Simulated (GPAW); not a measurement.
# Reflection and absorption of BP

BP in the cubic space group F4̄3m, a = 4.538 Å. GPAW computed the response with PBE, in the random-phase approximation with local fields, on a mesh of 14 × 14 × 14 k-points, with Lorentzian lines of 0.24 eV full width, widened afterwards by a Gaussian of 0.51 eV to dampen the ripples of the k-mesh. The curves follow from the dielectric function.

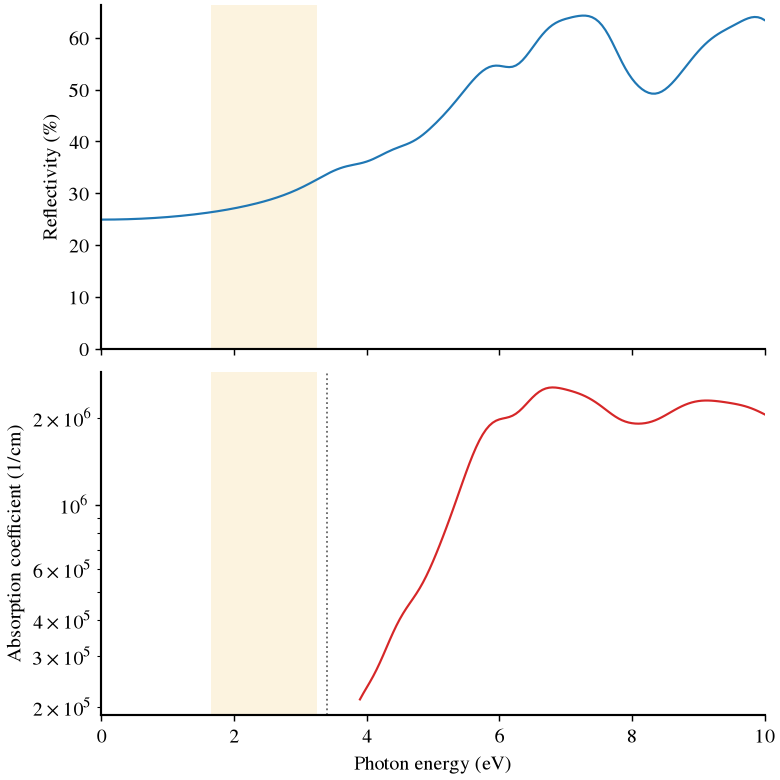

At normal incidence a surface in air reflects 27.1 % of light of 2.0 eV. The dotted line marks the smallest vertical gap on the mesh, 3.41 eV. The absorption curve is drawn from 3.9 eV on, since nearer the gap the width of the lines shapes it. At 4.5 eV the coefficient is 400000 per cm, so the intensity falls to 1/e within 24.9 nm. Visible light is shaded.

Weak waves in the curves can still stem from the k-mesh. The attraction between electron and hole is left out; it would move strength to lower energies. The smallest gap of all, 1.25 eV on the mesh, is indirect; the weak absorption that sets in there needs phonons and is missing here. PBE as a rule gives too small gaps, so direct absorption probably starts at a higher energy in the real crystal.

Measured cost of this study's runs, whether or not they are used above (GPAW, PBE, BP, 2 atoms, cutoff 550 eV), all on 1 thread of Arm Neoverse V2, shared host:

| run | k-mesh | local-field cutoff | wall time |
| --- | --- | --- | --- |
| SCF | 9×9×9 | – | 4.1 s |
| states at fixed density | 14×14×14 | – | 24 s |
| dielectric function | 14×14×14 | 50 eV | 3.9 s |

Each time is that of one step. Some steps read the files of earlier runs, which need not all be listed here.
